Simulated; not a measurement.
# CH6BClSi: one molecule under many settings

How do the results and run time of CH6BClSi respond when the settings are drawn wide?

The runs use an electronic-structure code, Gaussian basis; the settings change from run to run.

## 1. The molecule

The structure was relaxed beforehand with PBE0-D4 in a triple-zeta def2 set.

SMILES `BC([SiH3])Cl`, 10 atoms, charge 0, spin multiplicity 1.

Atoms are counted from 1 here; the program's logs count them from 0.

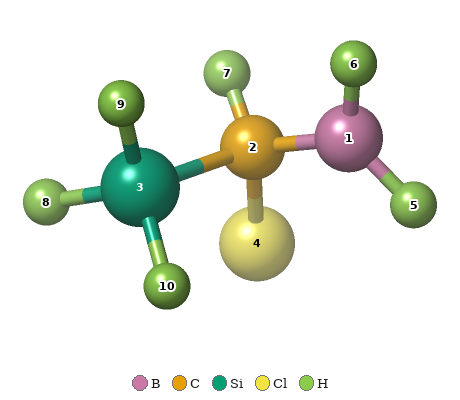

The structure; boron pink, carbon amber, silicon teal, chlorine yellow, hydrogen green; atoms are numbered from 1 in the order of the file.

## 2. RPBE/def2-mTZVPP

This run has D3(BJ) with three-body dispersion, high accuracy.

The input, in.yaml:

```yaml
crystal:
  periodic: [false, false, false]
  atoms:
    - {symbol: B, position_ang: [-0.722376, 1.265727, -0.456180]}
    - {symbol: C, position_ang: [-0.639884, -0.259160, -0.384031]}
    - {symbol: Si, position_ang: [0.905521, -0.647808, 0.677290]}
    - {symbol: Cl, position_ang: [-0.416322, -1.137334, -1.928240]}
    - {symbol: H, position_ang: [-0.361832, 1.870971, -1.418486]}
    - {symbol: H, position_ang: [-1.083798, 1.846211, 0.526912]}
    - {symbol: H, position_ang: [-1.466127, -0.726970, 0.159044]}
    - {symbol: H, position_ang: [1.054735, -2.121130, 0.716724]}
    - {symbol: H, position_ang: [0.711945, -0.115425, 2.050696]}
    - {symbol: H, position_ang: [2.101339, -0.026284, 0.059271]}
basis:
  gaussian: {orbitals: def2-mTZVPP}
hamiltonian: {xc: {name: RPBE}, dispersion: d3bjatm}
accuracy: high
output: {forces: true}
```

Run with:

```console
$ dft run in.yaml --threads 2 --pin off --events-out ev --progress --plain --max-ram 4352MiB
```

The program printed, shortened:

```text
Functional definition: RPBE
  name "RPBE"
  cite "Hammer, Hansen & Nørskov, Phys. Rev. B 59, 7413 (1999) doi:10.1103/PhysRevB.59.7413"
  cite "Perdew, Burke & Ernzerhof, Phys. Rev. Lett. 77, 3865 (1996) doi:10.1103/PhysRevLett.77.3865"
[...]
2596 factors; integrals over basis functions are off by at most 4.3e-9 eV
[...]
mean field -22209.72271704 eV, -816.1922555603 hartree, gradient 5.9e-8 eV, S^2 0.000000; 0 other end points of the search recorded, 0 dependent functions left out
[...]
reference -22209.72272162 eV, -816.1922557288 hartree; 24, 24 occupied and 98, 98 virtual orbitals, 2596 factors
Total energy: -22211.02701660 eV, -816.2401876851 hartree
Atom 0 at    -0.722376     1.265727    -0.456180 Å, force     0.085494    -0.001819     0.036579 eV/Å
Atom 1 at    -0.639884    -0.259160    -0.384031 Å, force    -0.161873     0.281563     0.264162 eV/Å
Atom 2 at     0.905521    -0.647808     0.677290 Å, force    -0.002100     0.068430    -0.055244 eV/Å
Atom 3 at    -0.416322    -1.137334    -1.928240 Å, force     0.138244    -0.302052    -0.465552 eV/Å
Atom 4 at    -0.361832     1.870971    -1.418486 Å, force     0.043605     0.057501    -0.113868 eV/Å
Atom 5 at    -1.083798     1.846211     0.526912 Å, force    -0.040298     0.055139     0.123862 eV/Å
Atom 6 at    -1.466127    -0.726970     0.159044 Å, force    -0.164441    -0.118215     0.134318 eV/Å
Atom 7 at     1.054735    -2.121130     0.716724 Å, force     0.007422    -0.156426    -0.003422 eV/Å
Atom 8 at     0.711945    -0.115425     2.050696 Å, force    -0.020771     0.054315     0.148015 eV/Å
Atom 9 at     2.101339    -0.026284     0.059271 Å, force     0.114718     0.061563    -0.068851 eV/Å
Dipole moment:    -0.029773     0.003592     0.318477 e Å
```

Wall time 9.5 s (2 threads of Intel Xeon Platinum 8259CL at 2.50GHz, shared host).

Largest force 0.572 eV/Å, dipole 1.54 D.

## 3. B3LYP/STO-3G

in.yaml, as its differences from that of step 2:

```diff
@@ -14,5 +14,3 @@
 basis:
-  gaussian: {orbitals: def2-mTZVPP}
-hamiltonian: {xc: {name: RPBE}, dispersion: d3bjatm}
-accuracy: high
-output: {forces: true}
+  gaussian: {orbitals: STO-3G}
+hamiltonian: {xc: {name: B3LYP}}
```

Launched as before.

The program printed, shortened:

```text
Functional definition: B3LYP
  name "B3LYP"
  cite "Stephens, Devlin, Chabalowski & Frisch, J. Phys. Chem. 98, 11623 (1994) doi:10.1021/j100096a001"
  cite "Becke, Phys. Rev. A 38, 3098 (1988) doi:10.1103/PhysRevA.38.3098"
  cite "Lee, Yang & Parr, Phys. Rev. B 37, 785 (1988) doi:10.1103/PhysRevB.37.785"
  cite "Vosko, Wilk & Nusair, Can. J. Phys. 58, 1200 (1980) doi:10.1139/p80-159"
[...]
411 factors; integrals over basis functions are off by at most 9.8e-5 eV
[...]
mean field -21962.24125873 eV, -807.0974797165 hartree, gradient 2.1e-5 eV, S^2 0.000000; 0 other end points of the search recorded, 0 dependent functions left out
reference -21962.24144335 eV, -807.0974865010 hartree; 24, 24 occupied and 10, 10 virtual orbitals, 411 factors
Total energy: -21962.24144335 eV, -807.0974865010 hartree
```

Run time: 0.75 s. Hardware: 2 threads of Intel Xeon Platinum 8259CL at 2.50GHz, shared host.

## 4. PBE0-DH/cc-pVTZ

This run has charge +1, multiplicity 2, atoms shaken by 0.03 Å, a grid of angular degree 23.

The input, in.yaml:

```yaml
crystal:
  periodic: [false, false, false]
  atoms:
    - {symbol: B, position_ang: [-0.679721, 1.299545, -0.484124]}
    - {symbol: C, position_ang: [-0.649995, -0.275106, -0.397702]}
    - {symbol: Si, position_ang: [0.885339, -0.700977, 0.655891]}
    - {symbol: Cl, position_ang: [-0.399290, -1.147266, -1.949928]}
    - {symbol: H, position_ang: [-0.353066, 1.899356, -1.465494]}
    - {symbol: H, position_ang: [-1.084494, 1.856623, 0.552523]}
    - {symbol: H, position_ang: [-1.477772, -0.741954, 0.150707]}
    - {symbol: H, position_ang: [1.028780, -2.144728, 0.743461]}
    - {symbol: H, position_ang: [0.727344, -0.135662, 2.041098]}
    - {symbol: H, position_ang: [2.106317, -0.024028, 0.051100]}
basis:
  gaussian: {orbitals: cc-pVTZ, final_grid: {core_spheres: 8, valence_spheres: 7, degree: 23}}
total_charge: 1
magnetization: {spin_polarized: true, initial_magnetization: 1}
hamiltonian: {xc: {name: PBE0-DH}}
```

The command is unchanged.

The program printed, shortened:

```text
Functional definition: PBE0-DH
  name "PBE0-DH"
  cite "Brémond & Adamo, J. Chem. Phys. 135, 024106 (2011) doi:10.1063/1.3604569"
  cite "Perdew, Burke & Ernzerhof, Phys. Rev. Lett. 77, 3865 (1996) doi:10.1103/PhysRevLett.77.3865"
[...]
1203 factors; integrals over basis functions are off by at most 1.1e-3 eV
[...]
mean field -22188.60730230 eV, -815.4162783812 hartree, gradient 9.5e-6 eV, S^2 0.759041; 2 other end points of the search recorded, 0 dependent functions left out
12 core orbitals not correlated: weight in the atoms' cores, before any rotation towards them, 1.000 or more for the frozen orbitals, at most 0.000 for the correlated occupied ones
reference -22188.60731998 eV, -815.4162790312 hartree; 12, 11 occupied and 188, 189 virtual orbitals, 1203 factors
second order -19.44887968 eV of doubles, -0.00000000 eV of singles
Total energy: -22191.03842994 eV, -815.5056206743 hartree
```

Wall time 14 s (2 threads of Intel Xeon Platinum 8259CL at 2.50GHz, shared host); peak memory 0.61 GiB.

⟨S²⟩ 0.759.

## 5. PBE0-DH/aug-pcseg-2

The input, in.yaml:

```yaml
crystal:
  periodic: [false, false, false]
  atoms:
    - {symbol: B, position_ang: [-0.722376, 1.265727, -0.456180]}
    - {symbol: C, position_ang: [-0.639884, -0.259160, -0.384031]}
    - {symbol: Si, position_ang: [0.905521, -0.647808, 0.677290]}
    - {symbol: Cl, position_ang: [-0.416322, -1.137334, -1.928240]}
    - {symbol: H, position_ang: [-0.361832, 1.870971, -1.418486]}
    - {symbol: H, position_ang: [-1.083798, 1.846211, 0.526912]}
    - {symbol: H, position_ang: [-1.466127, -0.726970, 0.159044]}
    - {symbol: H, position_ang: [1.054735, -2.121130, 0.716724]}
    - {symbol: H, position_ang: [0.711945, -0.115425, 2.050696]}
    - {symbol: H, position_ang: [2.101339, -0.026284, 0.059271]}
basis:
  gaussian: {orbitals: aug-pcseg-2}
hamiltonian: {xc: {name: PBE0-DH}}
output: {forces: true}
```

Launched as before.

The program printed, shortened:

```text
Functional definition: PBE0-DH
  name "PBE0-DH"
  cite "Brémond & Adamo, J. Chem. Phys. 135, 024106 (2011) doi:10.1063/1.3604569"
  cite "Perdew, Burke & Ernzerhof, Phys. Rev. Lett. 77, 3865 (1996) doi:10.1103/PhysRevLett.77.3865"
[...]
2017 factors; integrals over basis functions are off by at most 8.8e-4 eV
[...]
mean field -22198.96987344 eV, -815.7970958466 hartree, gradient 5.3e-6 eV, S^2 0.000000; 0 other end points of the search recorded, 0 dependent functions left out
12 core orbitals not correlated: weight in the atoms' cores, before any rotation towards them, 1.000 or more for the frozen orbitals, at most 0.000 for the correlated occupied ones
reference -22198.96990617 eV, -815.7970970496 hartree; 12, 12 occupied and 306, 306 virtual orbitals, 2017 factors
second order -19.84086546 eV of doubles, -0.00000000 eV of singles
[...]
Total energy: -22201.45001436 eV, -815.8882393443 hartree
Atom 0 at    -0.722376     1.265727    -0.456180 Å, force    -0.023982     0.092993    -0.030465 eV/Å
Atom 1 at    -0.639884    -0.259160    -0.384031 Å, force     0.009350    -0.128721     0.066507 eV/Å
Atom 2 at     0.905521    -0.647808     0.677290 Å, force     0.006876    -0.037829     0.004748 eV/Å
Atom 3 at    -0.416322    -1.137334    -1.928240 Å, force    -0.019501     0.081793     0.117107 eV/Å
Atom 4 at    -0.361832     1.870971    -1.418486 Å, force    -0.032899    -0.057615     0.089396 eV/Å
Atom 5 at    -1.083798     1.846211     0.526912 Å, force     0.038006    -0.057683    -0.090517 eV/Å
Atom 6 at    -1.466127    -0.726970     0.159044 Å, force     0.110462     0.070322    -0.089532 eV/Å
Atom 7 at     1.054735    -2.121130     0.716724 Å, force    -0.010004     0.110959    -0.004294 eV/Å
Atom 8 at     0.711945    -0.115425     2.050696 Å, force     0.008861    -0.034205    -0.103996 eV/Å
Atom 9 at     2.101339    -0.026284     0.059271 Å, force    -0.087170    -0.040013     0.041047 eV/Å
Dipole moment:    -0.045674     0.041204     0.327585 e Å
```

Run time: 51 s. Hardware: 2 threads of Intel Xeon Platinum 8259CL at 2.50GHz, shared host; peak memory 1.5 GiB.

Largest force 0.159 eV/Å, dipole 1.60 D.

## 6. PBE/STO-3G

Options: a grid of angular degree 23, D4 dispersion.

in.yaml, as its differences from that of step 5:

```diff
@@ -14,4 +14,3 @@
 basis:
-  gaussian: {orbitals: aug-pcseg-2}
-hamiltonian: {xc: {name: PBE0-DH}}
-output: {forces: true}
+  gaussian: {orbitals: STO-3G, final_grid: {core_spheres: 8, valence_spheres: 7, degree: 23}}
+hamiltonian: {xc: {name: PBE}, dispersion: d4}
```

Same command.

The program printed:

```text
Functional definition: PBE
  name "PBE"
  cite "Perdew, Burke & Ernzerhof, Phys. Rev. Lett. 77, 3865 (1996) doi:10.1103/PhysRevLett.77.3865"
  parent pbe
  parameter kappa = 0.804
  parameter beta = 0.06672455060314922
  exchange = pbe_x(kappa = kappa, mu = beta*pi^2/3)
  correlation = pbe_c(beta = beta)
411 factors; integrals over basis functions are off by at most 9.8e-5 eV
mean field evaluation 1: about -21947.6365 eV, gradient 2.1e1 eV
mean field evaluation 2: about -21947.4568 eV, gradient 2.2e1 eV
mean field evaluation 4: about -21949.1277 eV, gradient 6.9e-1 eV
mean field evaluation 8: about -21949.0477 eV, gradient 6.7e-3 eV
mean field -21949.04772414 eV, -806.6126262631 hartree, gradient 2.2e-5 eV, S^2 0.000000; 0 other end points of the search recorded, 0 dependent functions left out
reference -21949.04774145 eV, -806.6126268992 hartree; 24, 24 occupied and 10, 10 virtual orbitals, 411 factors
Total energy: -21949.27375256 eV, -806.6209326544 hartree
```

Run time: 0.45 s. Hardware: 2 threads of Intel Xeon Platinum 8259CL at 2.50GHz, shared host.

## 7. BHLYP/aug-pcseg-2

Options: D4 dispersion.

in.yaml, as its differences from that of step 6:

```diff
@@ -14,3 +14,4 @@
 basis:
-  gaussian: {orbitals: STO-3G, final_grid: {core_spheres: 8, valence_spheres: 7, degree: 23}}
-hamiltonian: {xc: {name: PBE}, dispersion: d4}
+  gaussian: {orbitals: aug-pcseg-2}
+hamiltonian: {xc: {name: BHLYP}, dispersion: d4}
+output: {forces: true}
```

Same command.

The program printed, shortened:

```text
Functional definition: BHLYP
  name "BHLYP"
  cite "Becke, J. Chem. Phys. 98, 1372 (1993) doi:10.1063/1.464304"
  cite "Becke, Phys. Rev. A 38, 3098 (1988) doi:10.1103/PhysRevA.38.3098"
  cite "Lee, Yang & Parr, Phys. Rev. B 37, 785 (1988) doi:10.1103/PhysRevB.37.785"
[...]
1579 factors; their error is unknown
[...]
mean field -22211.26632017 eV, -816.2489819291 hartree, gradient 3.8e-5 eV, S^2 0.000000; 0 other end points of the search recorded, 0 dependent functions left out
[...]
reference -22211.26653779 eV, -816.2489899264 hartree; 24, 24 occupied and 306, 306 virtual orbitals, 1579 factors
Total energy: -22211.55343957 eV, -816.2595333726 hartree
Atom 0 at    -0.722376     1.265727    -0.456180 Å, force    -0.097453     0.248647    -0.080267 eV/Å
Atom 1 at    -0.639884    -0.259160    -0.384031 Å, force    -0.047642    -0.065180     0.462654 eV/Å
Atom 2 at     0.905521    -0.647808     0.677290 Å, force     0.131044    -0.134745     0.099022 eV/Å
Atom 3 at    -0.416322    -1.137334    -1.928240 Å, force    -0.036501    -0.022528    -0.121261 eV/Å
Atom 4 at    -0.361832     1.870971    -1.418486 Å, force    -0.092131    -0.144067     0.251612 eV/Å
Atom 5 at    -1.083798     1.846211     0.526912 Å, force     0.096675    -0.135862    -0.254732 eV/Å
Atom 6 at    -1.466127    -0.726970     0.159044 Å, force     0.243208     0.171016    -0.225000 eV/Å
Atom 7 at     1.054735    -2.121130     0.716724 Å, force    -0.014064     0.276600     0.004715 eV/Å
Atom 8 at     0.711945    -0.115425     2.050696 Å, force     0.031010    -0.089512    -0.250743 eV/Å
Atom 9 at     2.101339    -0.026284     0.059271 Å, force    -0.214145    -0.104368     0.114000 eV/Å
Dipole moment:    -0.048250     0.057980     0.338205 e Å
```

Run time: 17 s. Hardware: 2 threads of Intel Xeon Platinum 8259CL at 2.50GHz, shared host; peak memory 1.3 GiB.

Largest force 0.470 eV/Å, dipole 1.66 D.

## 8. wB97M-V/x2c-TZVPPall

Set apart from the defaults: the search for lower states set to light.

in.yaml, as its differences from that of step 7:

```diff
@@ -14,4 +14,5 @@
 basis:
-  gaussian: {orbitals: aug-pcseg-2}
-hamiltonian: {xc: {name: BHLYP}, dispersion: d4}
+  gaussian: {orbitals: x2c-TZVPPall}
+hamiltonian: {xc: {name: wB97M-V}}
+scf: {lower_state_search: light}
 output: {forces: true}
```

Launched as before.

The program printed, shortened:

```text
Functional definition: wB97M-V
  name "wB97M-V"
  cite "Mardirossian & Head-Gordon, J. Chem. Phys. 144, 214110 (2016) doi:10.1063/1.4952647"
  cite "Becke, J. Chem. Phys. 107, 8554 (1997) doi:10.1063/1.475007"
  cite "Vydrov & Van Voorhis, J. Chem. Phys. 133, 244103 (2010) doi:10.1063/1.3521275"
  # Of w^i u^j: cxij and so on, Table III.
[...]
  gx(w, u) = 1 - cx + cx01*u + cx10*w
  gss(w, u) = css00 + css04*u^4 + css10*w + css20*w^2 + css43*w^4*u^3
  gos(w, u) = cos00 + cos10*w + (cos20 + cos21*u)*w^2 + (cos60 + cos61*u)*w^6
[...]
      + integral(e_c_pw_mod_opposite_spin*gos(b97_w_opposite, b97_u_opposite)) + vv10(b, c)
1303 factors; their error is unknown
304 factors; integrals over basis functions are off by at most 1.1e-5 eV
[...]
Relativity: scalar
Atom 0 at    -0.722376     1.265727    -0.456180 Å, force    -0.032960     0.176423    -0.010583 eV/Å
Atom 1 at    -0.639884    -0.259160    -0.384031 Å, force    -0.036919    -0.009960     0.218676 eV/Å
Atom 2 at     0.905521    -0.647808     0.677290 Å, force     0.099733    -0.070008     0.079301 eV/Å
Atom 3 at    -0.416322    -1.137334    -1.928240 Å, force     0.034923    -0.051620    -0.124846 eV/Å
Atom 4 at    -0.361832     1.870971    -1.418486 Å, force    -0.043342    -0.089429     0.120655 eV/Å
Atom 5 at    -1.083798     1.846211     0.526912 Å, force     0.053420    -0.072821    -0.127631 eV/Å
Atom 6 at    -1.466127    -0.726970     0.159044 Å, force     0.071678     0.059401    -0.039715 eV/Å
Atom 7 at     1.054735    -2.121130     0.716724 Å, force    -0.018144     0.192758    -0.009588 eV/Å
Atom 8 at     0.711945    -0.115425     2.050696 Å, force     0.022188    -0.062928    -0.174923 eV/Å
Atom 9 at     2.101339    -0.026284     0.059271 Å, force    -0.150578    -0.071815     0.068654 eV/Å
Dipole moment:    -0.046661     0.019527     0.303524 e Å
```

It took 16 s on 2 threads of Intel Xeon Platinum 8259CL at 2.50GHz, shared host; peak memory 0.8 GiB.

Largest force 0.222 eV/Å, dipole 1.48 D.

## 9. r2SCANh/pcseg-2

Set apart from the defaults: coordinates scaled by 1.12, D4 dispersion.

The input, in.yaml:

```yaml
crystal:
  periodic: [false, false, false]
  atoms:
    - {symbol: B, position_ang: [-0.809061, 1.417614, -0.510922]}
    - {symbol: C, position_ang: [-0.716670, -0.290259, -0.430115]}
    - {symbol: Si, position_ang: [1.014183, -0.725545, 0.758565]}
    - {symbol: Cl, position_ang: [-0.466281, -1.273814, -2.159628]}
    - {symbol: H, position_ang: [-0.405252, 2.095488, -1.588705]}
    - {symbol: H, position_ang: [-1.213853, 2.067757, 0.590142]}
    - {symbol: H, position_ang: [-1.642062, -0.814206, 0.178129]}
    - {symbol: H, position_ang: [1.181303, -2.375666, 0.802731]}
    - {symbol: H, position_ang: [0.797378, -0.129276, 2.296779]}
    - {symbol: H, position_ang: [2.353500, -0.029438, 0.066384]}
basis:
  gaussian: {orbitals: pcseg-2}
hamiltonian: {xc: {name: r2SCANh}, dispersion: d4}
```

The command is unchanged.

The program printed, shortened:

```text
Functional definition: r2SCANh
  name "r2SCANh"
  cite "Bursch, Neugebauer, Ehlert & Grimme, J. Chem. Phys. 156, 134105 (2022) doi:10.1063/5.0086040"
  cite "Furness, Kaplan, Ning, Perdew & Sun, J. Phys. Chem. Lett. 11, 8208 (2020) doi:10.1021/acs.jpclett.0c02405"
  cite "Furness, Kaplan, Ning, Perdew & Sun, J. Phys. Chem. Lett. 11, 9248 (2020) doi:10.1021/acs.jpclett.0c03077"
  parent r2scan
[...]
1178 factors; their error is unknown
[...]
mean field -22206.85231254 eV, -816.0867701408 hartree, gradient 2.5e-5 eV, S^2 0.000000; 0 other end points of the search recorded, 0 dependent functions left out
reference -22206.85233019 eV, -816.0867707893 hartree; 24, 24 occupied and 188, 188 virtual orbitals, 1178 factors
Total energy: -22206.91359945 eV, -816.0890223932 hartree
```

It took 5.5 s on 2 threads of Intel Xeon Platinum 8259CL at 2.50GHz, shared host.

## 10. wB97X/aug-cc-pVDZ

The input, in.yaml:

```yaml
crystal:
  periodic: [false, false, false]
  atoms:
    - {symbol: B, position_ang: [-0.722376, 1.265727, -0.456180]}
    - {symbol: C, position_ang: [-0.639884, -0.259160, -0.384031]}
    - {symbol: Si, position_ang: [0.905521, -0.647808, 0.677290]}
    - {symbol: Cl, position_ang: [-0.416322, -1.137334, -1.928240]}
    - {symbol: H, position_ang: [-0.361832, 1.870971, -1.418486]}
    - {symbol: H, position_ang: [-1.083798, 1.846211, 0.526912]}
    - {symbol: H, position_ang: [-1.466127, -0.726970, 0.159044]}
    - {symbol: H, position_ang: [1.054735, -2.121130, 0.716724]}
    - {symbol: H, position_ang: [0.711945, -0.115425, 2.050696]}
    - {symbol: H, position_ang: [2.101339, -0.026284, 0.059271]}
basis:
  gaussian: {orbitals: aug-cc-pVDZ}
hamiltonian: {xc: {name: wB97X}}
output: {forces: true}
```

Launched as before.

The program printed, shortened:

```text
Functional definition: wB97X
  name "wB97X"
  cite "Chai & Head-Gordon, J. Chem. Phys. 128, 084106 (2008) doi:10.1063/1.2834918"
  cite "Becke, J. Chem. Phys. 107, 8554 (1997) doi:10.1063/1.475007"
[...]
  # The coefficients of nought are those of the uniform gas.
[...]
      + exact_x_lr(omega)
[...]
      + integral(e_c_pw_opposite_spin*poly(b97_u_opposite, 1, cos1, cos2, cos3, cos4))
1514 factors; integrals over basis functions are off by at most 6.6e-4 eV
650 factors; integrals over basis functions are off by at most 9.8e-6 eV
[...]
mean field -22210.27485291 eV, -816.2125461795 hartree, gradient 2.7e-5 eV, S^2 0.000000; 0 other end points of the search recorded, 0 dependent functions left out
[...]
reference -22210.27478289 eV, -816.2125436062 hartree; 24, 24 occupied and 130, 130 virtual orbitals, 1514 factors
Total energy: -22210.27478289 eV, -816.2125436062 hartree
Atom 0 at    -0.722376     1.265727    -0.456180 Å, force    -0.074999     0.149957    -0.071646 eV/Å
Atom 1 at    -0.639884    -0.259160    -0.384031 Å, force     0.070585    -0.116451     0.124731 eV/Å
Atom 2 at     0.905521    -0.647808     0.677290 Å, force     0.073575    -0.052203     0.093693 eV/Å
Atom 3 at    -0.416322    -1.137334    -1.928240 Å, force    -0.020594    -0.097938    -0.282666 eV/Å
Atom 4 at    -0.361832     1.870971    -1.418486 Å, force     0.063868     0.100722    -0.177918 eV/Å
Atom 5 at    -1.083798     1.846211     0.526912 Å, force    -0.058631     0.098931     0.173633 eV/Å
Atom 6 at    -1.466127    -0.726970     0.159044 Å, force    -0.176320    -0.071616     0.065188 eV/Å
Atom 7 at     1.054735    -2.121130     0.716724 Å, force     0.016008    -0.159030     0.001614 eV/Å
Atom 8 at     0.711945    -0.115425     2.050696 Å, force    -0.034444     0.068548     0.154495 eV/Å
Atom 9 at     2.101339    -0.026284     0.059271 Å, force     0.140950     0.079082    -0.081123 eV/Å
Dipole moment:    -0.045098     0.056729     0.342900 e Å
```

Run time: 13 s. Hardware: 2 threads of Intel Xeon Platinum 8259CL at 2.50GHz, shared host; peak memory 0.59 GiB.

Largest force 0.300 eV/Å, dipole 1.68 D.

## 11. All runs side by side

```
               level  charge  multiplicity  geometry  functions  energy (eV)    time
    RPBE/def2-mTZVPP       0             1   relaxed        122   -22211.027   9.5 s
        B3LYP/STO-3G       0             1   relaxed         34   -21962.241  0.75 s
     PBE0-DH/cc-pVTZ       1             2    shaken        212   -22191.038    14 s
 PBE0-DH/aug-pcseg-2       0             1   relaxed        330   -22201.450    51 s
          PBE/STO-3G       0             1   relaxed         34   -21949.274  0.45 s
   BHLYP/aug-pcseg-2       0             1   relaxed        330   -22211.553    17 s
wB97M-V/x2c-TZVPPall       0             1   relaxed        230   -22264.854    16 s
     r2SCANh/pcseg-2       0             1    scaled        212   -22206.914   5.5 s
   wB97X/aug-cc-pVDZ       0             1   relaxed        154   -22210.275    13 s
```

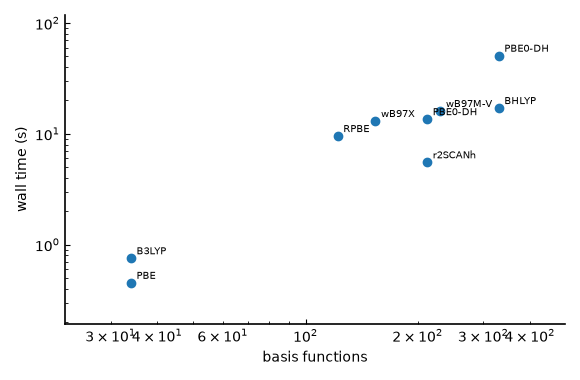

Wall time against the number of basis functions (shared host).

## 12. Outcome

| quantity | value |
| --- | --- |
| runs | 9 |
| quickest | PBE/STO-3G, 0.45 s |
| slowest | PBE0-DH/aug-pcseg-2, 51 s |
| spread of total energies, same state and geometry | 315.6 eV |
| dipole, same state and geometry | 1.48 to 1.68 D |

What this shows: Run time spans a factor of 112, from PBE/STO-3G to PBE0-DH/aug-pcseg-2. The jobs differ in tasks and options as well as level. Total energies at one charge and spin differ by 316 eV between levels, so only differences within one level mean anything. Some of these runs are scalar-relativistic and others not, which shifts the totals of all-electron atoms past neon by eV; core potentials, where a basis has them, take the core out of the total altogether. At the PBE0-D4/def2-TZVP geometry and in the same state, runs without warnings or point charges leave forces up to 0.57 eV/Å (RPBE/def2-mTZVPP). At that geometry and state the dipole changes by 14 % between the lowest and highest value.
